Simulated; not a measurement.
# Charge state −1 of V_O (site 1) in LiLaO2 (P2_1/c)

Aim: the structure, spin and electronic states of V_O (site 1) in LiLaO2 (P2_1/c) with charge −1. The model is a cell of 64 host atoms with 1 O taken out.

Calculated with an electronic-structure code; plane-wave PAW DFT, PBEsol; relaxation and single points of a defect supercell at fixed charge in a uniform background.

## Step 1: The starting structure

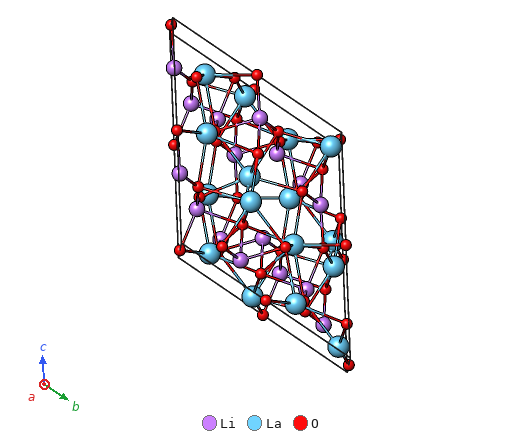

Start, viewed slightly off an axis; lithium purple, lanthanum blue, oxygen red. Bonds to atoms that aren't drawn are left out. Some periodic images of atoms are drawn too.

The cell holds 63 atoms: 16 Li, 16 La and 31 O. Cell: a = 10.981 Å, b = 9.563 Å, c = 10.981 Å, α = 111.2°, β = 111.8°, γ = 111.1°. It derives from LiLaO2 (space group P2_1/c). Nearest the centre at fractional (0.417, 0.315, 0.529): Li1 at 1.91 Å, Li7 at 1.99 Å, La23 at 2.41 Å, La25 at 2.45 Å, La17 at 2.50 Å, Li12 at 2.87 Å, O40 at 3.02 Å, O42 at 3.11 Å. The cell carries charge −1.

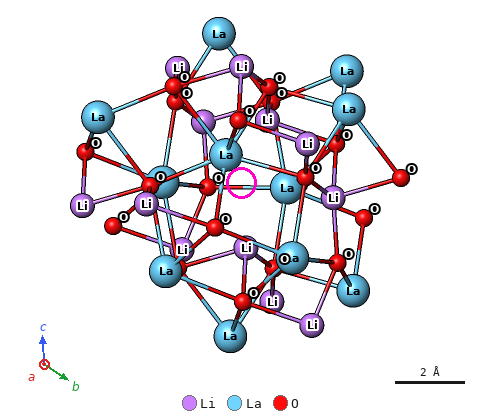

The atoms within 5 Å of the centre. A ring marks the centre wherever it is empty.

Known beforehand: the electronic dielectric constant, (4.50, 4.58, 4.51), and the static one, principal values (19.87, 20.07, 24.42), from a response run on this crystal (DFPT, PBEsol) at that run's own cell.

The cell's shortest repeat is 9.6 Å.

The run is spin-polarised, with the moment locked to 1 μB.

## Step 2: Relaxing the atoms, PBEsol

Each atom starts 0.05 Å or so off its site in a random direction. Forces are taken at one point at (¼, ¼, ¼). The cell holds 1 electron more than the neutral one, with a uniform background that keeps it neutral on the whole. The electron count is odd, so at least one spin is unpaired; this run locks the moment at 1 μB.

File qm1_M1.relax/input.yaml:

```yaml
crystal:
  lattice:
    - [-7.10172383, 6.15869257, 5.67639954]
    - [4.55785073, -6.15869257, 5.72242795]
    - [7.10172383, 6.15869257, -5.67639954]
  atoms:
    - { symbol: Li, position: [0.33570452, 0.3238903, 0.34722589] }
    - { symbol: Li, position: [0.33570452, 0.8238903, 0.84722589] }
    - { symbol: Li, position: [0.83570452, 0.3238903, 0.84722589] }
    - { symbol: Li, position: [0.83570452, 0.8238903, 0.34722589] }
    - { symbol: Li, position: [0.02333559, 0.4261097, 0.26181421] }
    - { symbol: Li, position: [0.02333559, 0.9261097, 0.76181421] }
    - { symbol: Li, position: [0.52333559, 0.4261097, 0.76181421] }
    - { symbol: Li, position: [0.52333559, 0.9261097, 0.26181421] }
    - { symbol: Li, position: [0.16429548, 0.1761097, 0.65277411] }
    - { symbol: Li, position: [0.16429548, 0.6761097, 0.15277411] }
    - { symbol: Li, position: [0.66429548, 0.1761097, 0.15277411] }
    - { symbol: Li, position: [0.66429548, 0.6761097, 0.65277411] }
    - { symbol: Li, position: [0.47666441, 0.0738903, 0.73818579] }
    - { symbol: Li, position: [0.47666441, 0.5738903, 0.23818579] }
    - { symbol: Li, position: [0.97666441, 0.0738903, 0.23818579] }
    - { symbol: Li, position: [0.97666441, 0.5738903, 0.73818579] }
    - { symbol: La, position: [0.31346854, 0.49787746, 0.61403179] }
    - { symbol: La, position: [0.31346854, 0.99787746, 0.11403179] }
    - { symbol: La, position: [0.81346854, 0.49787746, 0.11403179] }
    - { symbol: La, position: [0.81346854, 0.99787746, 0.61403179] }
    - { symbol: La, position: [0.11615433, 0.25212254, 0.06559107] }
    - { symbol: La, position: [0.11615433, 0.75212254, 0.56559107] }
    - { symbol: La, position: [0.61615433, 0.25212254, 0.56559107] }
    - { symbol: La, position: [0.61615433, 0.75212254, 0.06559107] }
    - { symbol: La, position: [0.18653146, 0.00212254, 0.38596821] }
    - { symbol: La, position: [0.18653146, 0.50212254, 0.88596821] }
    - { symbol: La, position: [0.68653146, 0.00212254, 0.88596821] }
    - { symbol: La, position: [0.68653146, 0.50212254, 0.38596821] }
    - { symbol: La, position: [0.38384567, 0.24787746, 0.93440893] }
    - { symbol: La, position: [0.38384567, 0.74787746, 0.43440893] }
    - { symbol: La, position: [0.88384567, 0.24787746, 0.43440893] }
    - { symbol: La, position: [0.88384567, 0.74787746, 0.93440893] }
    - { symbol: O, position: [0.12729314, 0.05250471, 0.16469353] }
    - { symbol: O, position: [0.12729314, 0.55250471, 0.66469353] }
    - { symbol: O, position: [0.62729314, 0.05250471, 0.66469353] }
    - { symbol: O, position: [0.62729314, 0.55250471, 0.16469353] }
    - { symbol: O, position: [0.11218881, 0.19749529, 0.82478842] }
    - { symbol: O, position: [0.11218881, 0.69749529, 0.32478842] }
    - { symbol: O, position: [0.61218881, 0.19749529, 0.32478842] }
    - { symbol: O, position: [0.61218881, 0.69749529, 0.82478842] }
    - { symbol: O, position: [0.37270686, 0.44749529, 0.83530647] }
    - { symbol: O, position: [0.37270686, 0.94749529, 0.33530647] }
    - { symbol: O, position: [0.87270686, 0.44749529, 0.33530647] }
    - { symbol: O, position: [0.87270686, 0.94749529, 0.83530647] }
    - { symbol: O, position: [0.38781119, 0.30250471, 0.17521158] }
    - { symbol: O, position: [0.38781119, 0.80250471, 0.67521158] }
    - { symbol: O, position: [0.88781119, 0.30250471, 0.67521158] }
    - { symbol: O, position: [0.88781119, 0.80250471, 0.17521158] }
    - { symbol: O, position: [0.08328271, 0.18499896, 0.47130777] }
    - { symbol: O, position: [0.08328271, 0.68499896, 0.97130777] }
    - { symbol: O, position: [0.58328271, 0.18499896, 0.97130777] }
    - { symbol: O, position: [0.58328271, 0.68499896, 0.47130777] }
    - { symbol: O, position: [0.28630881, 0.06500104, 0.64828375] }
    - { symbol: O, position: [0.28630881, 0.56500104, 0.14828375] }
    - { symbol: O, position: [0.78630881, 0.06500104, 0.14828375] }
    - { symbol: O, position: [0.78630881, 0.56500104, 0.64828375] }
    - { symbol: O, position: [0.41671729, 0.31500104, 0.52869223] }
    - { symbol: O, position: [0.41671729, 0.81500104, 0.02869223] }
    - { symbol: O, position: [0.91671729, 0.31500104, 0.02869223] }
    - { symbol: O, position: [0.91671729, 0.81500104, 0.52869223] }
    - { symbol: O, position: [0.21369119, 0.43499896, 0.35171625] }
    - { symbol: O, position: [0.21369119, 0.93499896, 0.85171625] }
    - { symbol: O, position: [0.71369119, 0.43499896, 0.85171625] }
    - { symbol: O, position: [0.71369119, 0.93499896, 0.35171625] }
  supercell: [1, 1, 1]
  defects: [{ vacancy: 56 }]
total_charge: -1
basis:
  ecutwfc: 420
  xc_grid: 2
hamiltonian:
  xc: pbesol
kpoints:
  mp_grid: { grid: [1, 1, 1], shift: [0.25, 0.25, 0.25] }
magnetization:
  spin_polarized: true
  initial_magnetization: 1
  spin_locking: { lock_magnetization: hard }
scf:
  occupations: { method: fixed }
  max_iter: 100
output:
  forces: true
  charged_corrections:
    epsilon: [4.5, 4.58, 4.51]
    static_epsilon: [[20.94, 0.0, 1.74], [0.0, 19.87, 0.0], [1.74, 0.0, 23.55]]
relax:
  f_tol: 0.02
  max_steps: 80
  random_displacement: { amplitude: 0.05, seed: 8484 }
checkpoint:
  write: "../qm1_M1.relax.run"
  compress: false
  write_wavefunctions: true
  write_every: 100000
```

The run is started by

```sh
> dft run input.yaml --threads 4 --pin off --max-ram 7536MiB --backend cpu --events-out ev --progress --plain --runs-dir out
```

Numbers of over 12 decimals in the logs are rounded to 6 here.

The log of the run:

```text
[... repeated set-up lines and file paths are left out, and long positions are rounded to six places ...]
Engine: dft, aarch64-unknown-linux-gnu
Pseudopotentials: kind: paw
Pseudopotential: Li, paw, valence charge 3, recommended cutoff 420 eV (normal), Li.paw
Pseudopotential: La, paw, valence charge 11, recommended cutoff 420 eV (normal), La.paw
Pseudopotential: O, paw, valence charge 6, recommended cutoff 420 eV (normal), O.paw
Functional definition: PBEsol
  exchange = pbesol_x
  correlation = pbesol_c
Crystal: 63 atoms, lattice volume = 819.245 Å³
Basis set: ecut = 420 eV, 16015 PW (Γ), exchange–correlation on 150×128×150 points (8 copies of the dense FFT grid, shifted against one another)
Bands: 269, of which v1, the nominal top of the filled ones, is band 206 counted from 1 (205 counted from 0)
Symmetry: 1 space group operations
k-points: 1
Non-local potential: Li, projectors of the file, l = 0: 3, l = 1: 2, l = 2: 1
Non-local potential: La, projectors of the file, l = 0: 3, l = 1: 2, l = 2: 2, l = 3: 3
Non-local potential: O, projectors of the file, l = 0: 2, l = 1: 2, l = 2: 1
PAW form: soft (Blöchl's): semilocal exchange-correlation on the pseudo side does not see the compensation charge
PAW frozen core: La, regenerated for the run's functional, and the local potential with it (the file was generated under x = pbe(κ = 0.804, μ = 0.219515), c = pbe(β = 0.066725))
PAW frozen core: O, regenerated for the run's functional, and the local potential with it (the file was generated under x = pbe(κ = 0.804, μ = 0.219515), c = pbe(β = 0.066725))
PAW one-centre angular grid: Li, 110 points (default); XC on 64 Gauss nodes
PAW one-centre angular grid: La, 590 points (default); XC on 64 Gauss nodes
PAW one-centre angular grid: O, 110 points (default); XC on 64 Gauss nodes
Initial density: superposition of atomic densities (chi_scale 0.1, normalization cell, long waves kept (reshape's long-wave potential 0.23 eV rms))
Starting moments: Σ|m| = 1 μB on 63 of 63 sites
Initial wavefunctions: pseudopotential atomic-orbital guess
Functional: x = pbesol(κ = 0.804, μ = 0.123457), c = pbesol(β = 0.046)
SCF iter   1: F=—  HF=-119308.582792 eV  |F-HF|=—  |Δ(HF+E_count)|=         —  Δρ=3.94e-2 (↑3.94e-2 ↓3.69e-2)  dr2=5.64e1  dr2_m=1.22e-1  M=1.000 μB ∫|m|=1.039 μB  β_m=0.30  ethr=3.10e-3  ⟨swp⟩=4.0  Hψ=1782  notcnv=0  defer=114
preconditioner: auto → Resta (q_TF=auto, 2.432 Å⁻¹)  ε∞=6.0  [insulator: Δε(μ)=0.171 eV  Ē_g=10.845 eV  n_scr=198 (ndim 8)  ℏωp=24.2 eV  f_vac=0.000  ε∞_Penn≈6.0]
spin=Collinear: Resta preconditioning applied to the charge; magnetization (m = ρ↑ − ρ↓) channel mixes plain (no charge-response kernel on spin).
SCF iter   2: F=—  HF=-119300.298360 eV  |F-HF|=—  |Δ(HF+E_count)|=    8.28e0  Δρ=1.45e-2 (↑1.45e-2 ↓1.43e-2)  dr2=1.07e1  dr2_m=1.86e-2  M=1.000 μB ∫|m|=1.019 μB  β_m=0.36  ethr=3.10e-3  ⟨swp⟩=5.0  Hψ=837  notcnv=0  defer=116
SCF iter   3: F=—  HF=-119299.484961 eV  |F-HF|=—  |Δ(HF+E_count)|=   8.13e-1  Δρ=8.88e-3 (↑8.75e-3 ↓8.88e-3)  dr2=4.33e0  dr2_m=6.68e-3  M=1.000 μB ∫|m|=1.029 μB  β_m=0.64  ethr=2.59e-3  ⟨swp⟩=4.0  Hψ=874  notcnv=0  defer=121
SCF iter   4: F=—  HF=-119299.128468 eV  |F-HF|=—  |Δ(HF+E_count)|=   3.56e-1  Δρ=3.04e-3 (↑3.04e-3 ↓2.74e-3)  dr2=3.60e-1  dr2_m=3.07e-3  M=1.000 μB ∫|m|=1.100 μB  β_m=0.61  ethr=1.05e-3  ⟨swp⟩=6.0  Hψ=873  notcnv=0  defer=122
SCF iter   5: F=—  HF=-119299.095222 eV  |F-HF|=—  |Δ(HF+E_count)|=   3.32e-2  Δρ=1.27e-3 (↑1.27e-3 ↓1.15e-3)  dr2=7.75e-2  dr2_m=5.14e-4  M=1.000 μB ∫|m|=1.108 μB  β_m=0.78  ethr=8.76e-5  ⟨swp⟩=4.0  Hψ=767  notcnv=0  defer=123
SCF iter   6: F=—  HF=-119299.107661 eV  |F-HF|=—  |Δ(HF+E_count)|=   1.24e-2  Δρ=9.48e-4 (↑9.48e-4 ↓8.64e-4)  dr2=3.10e-2  dr2_m=1.89e-4  M=1.000 μB ∫|m|=1.125 μB  β_m=0.66  ethr=1.88e-5  ⟨swp⟩=5.5  Hψ=810  notcnv=0  defer=123
SCF iter   7: F=—  HF=-119299.103134 eV  |F-HF|=—  |Δ(HF+E_count)|=   4.53e-3  Δρ=2.42e-4 (↑2.42e-4 ↓2.17e-4)  dr2=2.64e-3  dr2_m=3.96e-5  M=1.000 μB ∫|m|=1.129 μB  β_m=0.83  ethr=7.54e-6  ⟨swp⟩=4.5  Hψ=693  notcnv=0  defer=123
SCF iter   8: F=—  HF=-119299.103536 eV  |F-HF|=—  |Δ(HF+E_count)|=   4.01e-4  Δρ=8.19e-5 (↑8.19e-5 ↓7.69e-5)  dr2=2.55e-4  dr2_m=1.58e-6  M=1.000 μB ∫|m|=1.132 μB  β_m=0.84  ethr=6.42e-7  ⟨swp⟩=4.0  Hψ=765  notcnv=0  defer=123
SCF iter   9: F=—  HF=-119299.103559 eV  |F-HF|=—  |Δ(HF+E_count)|=   2.31e-5  Δρ=5.82e-5 (↑5.72e-5 ↓5.82e-5)  dr2=1.03e-4  dr2_m=2.89e-7  M=1.000 μB ∫|m|=1.133 μB  β_m=0.77  ethr=6.20e-8  ⟨swp⟩=2.0  Hψ=830  notcnv=0  defer=123
SCF iter  10: F=—  HF=-119299.103548 eV  |F-HF|=—  |Δ(HF+E_count)|=   1.10e-5  Δρ=2.65e-5 (↑2.65e-5 ↓2.61e-5)  dr2=2.31e-5  dr2_m=1.30e-7  M=1.000 μB ∫|m|=1.133 μB  β_m=0.74  ethr=2.52e-8  ⟨swp⟩=2.0  Hψ=772  notcnv=0  defer=123
SCF iter  11: F=-119299.103546 eV  HF=-119299.103546 eV  |F-HF|=3.64e-8  |Δ(HF+E_count)|=   1.82e-6  Δρ=5.22e-6 (↑5.04e-6 ↓5.22e-6)  dr2=1.09e-6  dr2_m=2.89e-8  M=1.000 μB ∫|m|=1.133 μB  ethr=2.43e-9  ⟨swp⟩=5.5  Hψ=1444  notcnv=0
SCF 1 converged in 11 iterations: F = -119299.103546 eV  dr2 = 1.09e-6
  greatest PAW one-centre occupation: 1.000 electrons in one spin orbital (limit 2), on the Li atom at site 15 (counted from 0), in its partial waves of l = 0
relax step   1: F+E_penalty+E_count = -119299.10354579 eV  Δ(F+E_penalty+E_count) = +0.000e0 eV  max|allowed force component| = 1.191e0 eV/Å  Δτ_max = 0.0000 Å  (11 SCF iters, dr2 threshold 1.00e-5 eV, accepted)
[... the SCF cycles and remarks between the steps are left out from here to the last step ...]
relax step   2: F+E_penalty+E_count = -119299.03637941 eV  Δ(F+E_penalty+E_count) = +6.717e-2 eV  max|allowed force component| = 1.532e0 eV/Å  Δτ_max = 0.1964 Å  (8 SCF iters, dr2 threshold 8.86e-5 eV, rejected (line search))
relax step   3: F+E_penalty+E_count = -119299.70136448 eV  Δ(F+E_penalty+E_count) = -5.978e-1 eV  max|allowed force component| = 2.689e-1 eV/Å  Δτ_max = 0.0982 Å  (11 SCF iters, accepted)
relax step   4: F+E_penalty+E_count = -119299.76845178 eV  Δ(F+E_penalty+E_count) = -6.709e-2 eV  max|allowed force component| = 1.855e-1 eV/Å  Δτ_max = 0.1000 Å  (8 SCF iters, dr2 threshold 4.52e-6 eV, accepted)
relax step   5: F+E_penalty+E_count = -119299.78736415 eV  Δ(F+E_penalty+E_count) = -1.891e-2 eV  max|allowed force component| = 5.262e-2 eV/Å  Δτ_max = 0.0202 Å  (8 SCF iters, dr2 threshold 2.15e-6 eV, accepted)
relax step   6: F+E_penalty+E_count = -119299.78914340 eV  Δ(F+E_penalty+E_count) = -1.779e-3 eV  max|allowed force component| = 5.469e-2 eV/Å  Δτ_max = 0.0175 Å  (7 SCF iters, accepted)
SCF iter   1: F=—  HF=-119299.791778 eV  |F-HF|=—  |Δ(HF+E_count)|=         —  Δρ=2.78e-4 (↑2.78e-4 ↓2.78e-4)  dr2=2.76e-3  dr2_m=5.76e-6  M=1.000 μB ∫|m|=1.151 μB  β_m=0.30  ethr=3.85e-6  ⟨swp⟩=5.0  Hψ=1025  notcnv=0  defer=123
SCF iter   2: F=—  HF=-119299.791465 eV  |F-HF|=—  |Δ(HF+E_count)|=   3.13e-4  Δρ=1.75e-4 (↑1.73e-4 ↓1.75e-4)  dr2=1.03e-3  dr2_m=2.74e-6  M=1.000 μB ∫|m|=1.151 μB  β_m=0.50  ethr=6.72e-7  ⟨swp⟩=2.0  Hψ=557  notcnv=0  defer=123
SCF iter   3: F=—  HF=-119299.791301 eV  |F-HF|=—  |Δ(HF+E_count)|=   1.64e-4  Δρ=5.74e-5 (↑5.69e-5 ↓5.74e-5)  dr2=1.22e-4  dr2_m=4.04e-7  M=1.000 μB ∫|m|=1.151 μB  β_m=0.55  ethr=2.50e-7  ⟨swp⟩=3.0  Hψ=910  notcnv=0  defer=118
SCF iter   4: F=—  HF=-119299.791273 eV  |F-HF|=—  |Δ(HF+E_count)|=   2.80e-5  Δρ=1.61e-5 (↑1.61e-5 ↓1.59e-5)  dr2=1.23e-5  dr2_m=2.78e-8  M=1.000 μB ∫|m|=1.151 μB  β_m=0.71  ethr=2.96e-8  ⟨swp⟩=2.0  Hψ=718  notcnv=0  defer=112
SCF iter   5: F=—  HF=-119299.791335 eV  |F-HF|=—  |Δ(HF+E_count)|=   6.23e-5  Δρ=6.09e-6 (↑5.94e-6 ↓6.09e-6)  dr2=1.32e-6  dr2_m=3.41e-9  M=1.000 μB ∫|m|=1.150 μB  β_m=0.76  ethr=3.00e-9  ⟨swp⟩=2.0  Hψ=834  notcnv=0  defer=112
SCF iter   6: F=—  HF=-119299.791335 eV  |F-HF|=—  |Δ(HF+E_count)|=   1.86e-7  Δρ=4.32e-6 (↑4.32e-6 ↓4.27e-6)  dr2=5.28e-7  dr2_m=1.22e-9  M=1.000 μB ∫|m|=1.150 μB  β_m=0.67  ethr=3.21e-10  ⟨swp⟩=2.0  Hψ=827  notcnv=0  defer=112
iter 7 did not close the SCF: its close was put off for a magnetic moment that had not settled (scf_convergence_deferred on its scf_iter line)
SCF iter   7: F=-119299.791335 eV  HF=-119299.791335 eV  |F-HF|=7.48e-9  |Δ(HF+E_count)|=   4.21e-8  Δρ=1.26e-6 (↑1.22e-6 ↓1.26e-6)  dr2=4.27e-8  dr2_m=6.75e-10  M=1.000 μB ∫|m|=1.150 μB  β_m=0.77  ethr=2.43e-11  ⟨swp⟩=2.5  Hψ=1697  notcnv=0
SCF iter   8: F=-119299.791335 eV  HF=-119299.791335 eV  |F-HF|=8.44e-10  |Δ(HF+E_count)|=   2.03e-8  Δρ=2.91e-7 (↑2.91e-7 ↓2.72e-7)  dr2=3.13e-9  dr2_m=8.71e-11  M=1.000 μB ∫|m|=1.150 μB  ethr=1.04e-11  ⟨swp⟩=2.0  Hψ=1382  notcnv=0
SCF 7 converged in 8 iterations: F = -119299.791335 eV  dr2 = 3.13e-9
relax step   7: F+E_penalty+E_count = -119299.79133510 eV  Δ(F+E_penalty+E_count) = -2.192e-3 eV  max|allowed force component| = 1.975e-2 eV/Å  Δτ_max = 0.0129 Å  (8 SCF iters, accepted)
NSCF: frozen V_eff on 1 k-points
the band table was solved once a step of the walk had ended and its energy, with any forces and stress, was formed, with the checks that follow a solve (2789 applications of the Hamiltonian). They found nothing against the state; [...]
SCF converged after 8 iterations
Stability checked in part: among states of this total moment the steps that led to this state did not find it unstable. No probe was made; neither looks for a lower state of another moment (fixed_total_moment; see scf.lower_state_search)
Magnetization: 1.0000 μB (206.0000 up, 205.0000 down)
Absolute magnetization: 1.1588 μB (∫|ρ↑−ρ↓|, with the PAW one-centre terms)
Spin contamination: 0.0109 ħ² per cell (⟨S²⟩ above its minimum at these occupations)
Per-site moments (μB) at R_I (Å): [(0.00245566, 0.821011), (4.323978491104936e-5, 0.786244), (0.0012448, 0.786809), [... 60 left out ...]
Free energy (F): -119299.791335 eV
Harris-Foulkes:  -119299.791335 eV  (|F-HF|=8.44e-10)
Internal energy: -119299.791335 eV  (E = F + TS)
E sigma→0 (E₀):  -119299.791335 eV
Fermi energy:    12.026520 (↑ 12.026520, ↓ 11.557690) eV
--- Per-component energies (eV) ---
  E_band       = -1309.183555
  E_kinetic    = 8913.121365
  E_local      = -16210.054471  (includes V_loc(G=0)·N_el)
  E_nonlocal   = 2540.945201
  E_hartree    = 5668.813576
  E_xc         = -4695.108687
  E_vxc        = -5544.594254  (∫ρ·V_xc dr)
  E_paw        = -90306.144696  (= ΣΔE_a)
  E_vpaw       = -2346.303962  (= ΣTr[D̂ρ^β])
  E_aug_tail   = 0.075032  (compensation charges beyond the density's cutoff)
  E_ewald      = -25215.244732
  E_core_change = 3.806076  (= ΣΔE_core)
  E_smearing   = -0.000000  (= −TS)
  E_closure    = 0.000000  (closes the sum)
  E_deformation_potential = -20.501500  (in the stress; not in F)
  Σ components = -119299.791335   (vs F -119299.791335, Δ=0.00e0)
--- Forces (eV/Å), atoms counted from 1 ---
  atom   1  Li    -0.00958871     0.01227254     0.00205545
  atom   2  Li    -0.00322151    -0.00684984    -0.00290372
  [... 4 atoms left out ...]
  atom   7  Li     0.00626085    -0.00550521     0.00114198
  [... 4 atoms left out ...]
  atom  12  Li    -0.00242347    -0.00788054     0.00466886
  [... 4 atoms left out ...]
  atom  17  La    -0.01476798     0.01632435    -0.00114358
  [... 5 atoms left out ...]
  atom  23  La    -0.00357622    -0.00434933    -0.01034445
  [... 1 atom left out ...]
  atom  25  La    -0.00421435    -0.00068063    -0.00208191
  [... 7 atoms left out ...]
  atom  33  O      0.00338174     0.00415950     0.00351705
  [... 6 atoms left out ...]
  atom  40  O     -0.00220910     0.00370158     0.00319120
  [... 1 atom left out ...]
  atom  42  O      0.00693521    -0.01156504    -0.00206565
  [... 6 atoms left out ...]
  atom  49  O     -0.00342657     0.00075242     0.00435224
  [... 14 atoms left out ...]
  max |Σ_I F_I| component: 8.57e-6 eV/Å
--- Charged-cell corrections in eV (Makov–Payne, q = -1.000 e, ε = [[20.940, 0.000, 1.740], [0.000, 19.870, 0.000], [1.740, 0.000, 23.550]]) ---
  F (periodic)     = -119299.791335  (uncorrected; the corrections below are reported, never added to it)
  E_corr1          = +0.103348  (monopole, q²α_M/2ε̄L, of the cell on which ε is isotropic)
  F Makov-Payne    = -119299.687987  (F + E_corr1; no measured alignment; for a localised charge, not one spread in a band: unchecked)
  no potential alignment in this run, which stands beside a crystal: run the host's input off dft write-host-input, and read the two finished runs by dft place-levels (neither reads a slab, a wire or a sheet, whose cell leaves a vacuum)
--- Band table (eV) ---
  k-point 0 ↑: bands = ["-34.1560", "-34.1382", "-34.1023", "-34.0878", [... 261 left out ...] "13.9492", "13.9533", "13.9624", "13.9692"]
  k-point 0 ↓: bands = ["-34.1528", "-34.1381", "-34.1022", "-34.0891", [... 261 left out ...] "13.9584", "13.9634", "13.9718", "13.9812"]
--- Relaxed structure (7 steps of the walk, 6 accepted, 0 SCFs on fresh bases) ---
  F+E_penalty+E_count = -119299.79133510 eV   max|allowed force component| = 1.975e-2 eV/Å
  atoms:
    - { symbol: Li, position: [0.342557, 0.335080, 0.341459] }
    - { symbol: Li, position: [0.334701, 0.826445, 0.850840] }
    [... 4 atoms left out ...]
    - { symbol: Li, position: [0.527513, 0.430702, 0.774275] }
    [... 4 atoms left out ...]
    - { symbol: Li, position: [0.654103, 0.662086, 0.644575] }
    [... 4 atoms left out ...]
    - { symbol: La, position: [0.314207, 0.504587, 0.617702] }
    [... 5 atoms left out ...]
    - { symbol: La, position: [0.620245, 0.251366, 0.563874] }
    [... 1 atom left out ...]
    - { symbol: La, position: [0.186182, -0.000276, 0.384431] }
    [... 7 atoms left out ...]
    - { symbol: O, position: [0.121461, 0.050579, 0.160341] }
    [... 6 atoms left out ...]
    - { symbol: O, position: [0.608040, 0.692533, 0.821408] }
    [... 1 atom left out ...]
    - { symbol: O, position: [0.375651, 0.944686, 0.335519] }
    [... 6 atoms left out ...]
    - { symbol: O, position: [0.088939, 0.187872, 0.470282] }
    [... 14 atoms left out ...]
```

Run time: 2.5 min. Hardware: 4 threads of Arm Neoverse V2, shared host; peak memory 2.7 GiB.

(Part 1 of 2 ends here.)

[Logs are printed without paths, hosts, clocks, repeated set-up lines and the standing remarks that a program may print on its own settings, such as how far it seeks lower states.]

[Hosts, paths, dates, database ids (printed as entryN), source tags and the programs' standing remarks are cut or masked in the printed files.]

[A defect's name tells the site on which it was built; relaxed atoms can leave that site.]

[For some hosts the program warned that the k-mesh of the response run may be too coarse for force constants and the static dielectric constant; such warnings are not shown here.]
